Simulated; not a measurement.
# Infrared spectrum of GaP from first principles

GaP in the trigonal space group R3̄m, with a = 3.795 Å and c = 18.893 Å. Zone-centre modes computed with LDA by linear response (a plane-wave cutoff of 420 eV and 9 × 9 × 9 k-points), at the computed lattice constants. Each line is drawn with a width of 10 cm⁻¹, chosen for the plot; the lines are those of transverse modes, and the longitudinal ones of polar modes lie higher.

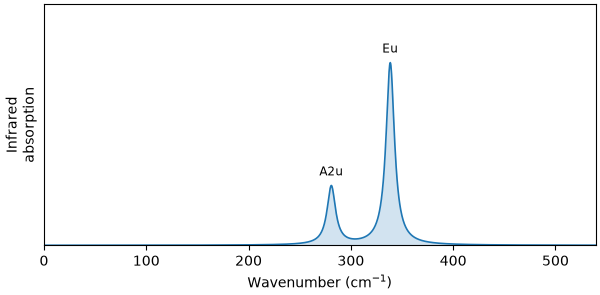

Of the 12 modes at the zone centre three are acoustic. The other 9 lie at six frequencies. The strongest infrared line is the Eu one at 338.5 cm⁻¹.

| frequency (cm⁻¹) | modes | symmetry | infrared (strongest = 100) |
| --- | --- | --- | --- |
| 71.0 | 2 | Eg | 0 |
| 265.8 | 1 | A1g | 0 |
| 280.9 | 1 | A2u | 32 |
| 338.5 | 2 | Eu | 100 |
| 373.3 | 2 | Eg | 0 |
| 463.8 | 1 | A1g | 0 |

GaP normally takes another structure (F4̄3m).

Run time: 2.4 min on 2 threads of Intel Xeon 6975P-C (Granite Rapids), shared host (DFPT phonons, LDA, GaP, 4 atoms, k-mesh 9×9×9, cutoff 420 eV).
